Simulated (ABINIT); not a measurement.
SrGaSiH (P3m1), treated twice.

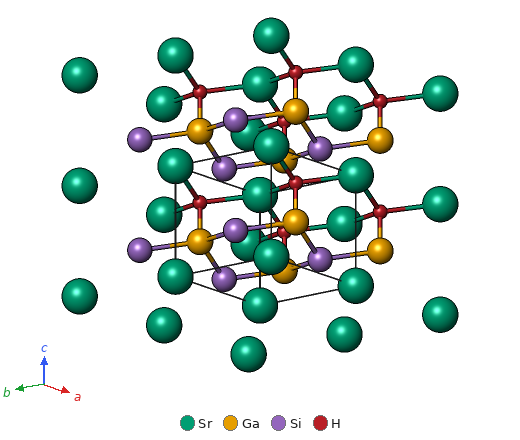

The structure (strontium teal, gallium orange, silicon purple, hydrogen red). Bonds to atoms that aren't drawn are left out. 2×2×2 cells are drawn. Some periodic images of atoms are drawn too.

```xyz
4
Lattice="4.1881 0.0000 0.0000 -2.0941 3.6270 0.0000 0.0000 0.0000 5.0025" Properties=species:S:1:pos:R:3 pbc="T T T"
Sr    0.0000    0.0000    0.0000
Ga    2.0941    1.2090    2.7484
Si    0.0000    2.4180    2.2231
H     2.0941    1.2090    4.5178
```

The cell and positions come from the Crystallography Open Database and are kept as given unless a step says otherwise.

The first (ABINIT, G0W0 on LDA, norm-conserving files, 3×3×2 mesh, 68 bands, screening to 106.1 eV, Godby-Needs plasmon pole) moved the gap on the mesh from 0.67 eV to 1.29 eV.

Question: What gap does the second give (ABINIT, evGW0 on LDA, norm-conserving files, 3×3×2 mesh, 68 bands, screening to 106.1 eV, Godby-Needs plasmon pole, carried to self-consistency)?

1.37 eV, that is +0.07 eV from the first. Updating the levels in G widens the gap a little.

A denser mesh or path gives a starting gap of 0.32 eV: the GW mesh misses a band edge, so its gaps are not the fundamental one.

The 3×3×2 mesh is coarse for this cell, which bears on the long-range parts of exchange and screening.

Measured cost of this study's runs, whether or not they are used above (ABINIT, LDA, SrGaSiH, 4 atoms, cutoff 45 Ha), all on 8 MPI ranks of Arm Neoverse V2, shared host:

| run | k-mesh | bands | screening cutoff | frequencies | runs | wall time |
| --- | --- | --- | --- | --- | --- | --- |
| SCF | 6×6×4 | – | – | – | 1 | 24 s |
| states at fixed density | 3×3×2 | 74 | – | – | 1 | 16 s |
| screening | 3×3×2 | 68 | 3.9 Ha | plasmon pole | 1 | 8.9 s |
| G0W0 self-energy | 3×3×2 | 68 | 3.9 Ha | plasmon pole | 1 | 5.4 s |
| evGW0 self-energy, one cycle | 3×3×2 | 68 | 3.9 Ha | plasmon pole | 4 | 15 s each |

Each time is that of one step. Some steps read the files of earlier runs, which need not all be listed here.

[Paths, hosts, dates, memory and timing lines, banners, echoed tables and standing remarks are left out of the program output.]

[Logs are printed without paths, hosts, clocks, repeated set-up lines and the standing remarks that a program may print on its own settings, such as how far it seeks lower states.]

[Runs of the session that timed out or met a known fault of the program may be left out.]

[Hosts, paths, dates, database ids (printed as entryN), source tags and the programs' standing remarks are cut or masked in the printed files.]

[G0W0 gaps are taken among the corrected bands and points alone; a level outside them can change the order at an edge.]

[Where the unnamed code stands beside ABINIT at settings called matched, ABINIT's density can come from a denser mesh and the files from another edition; pairs whose starting gaps differed by over 0.03 eV were left out, so agreement reads better than it is.]
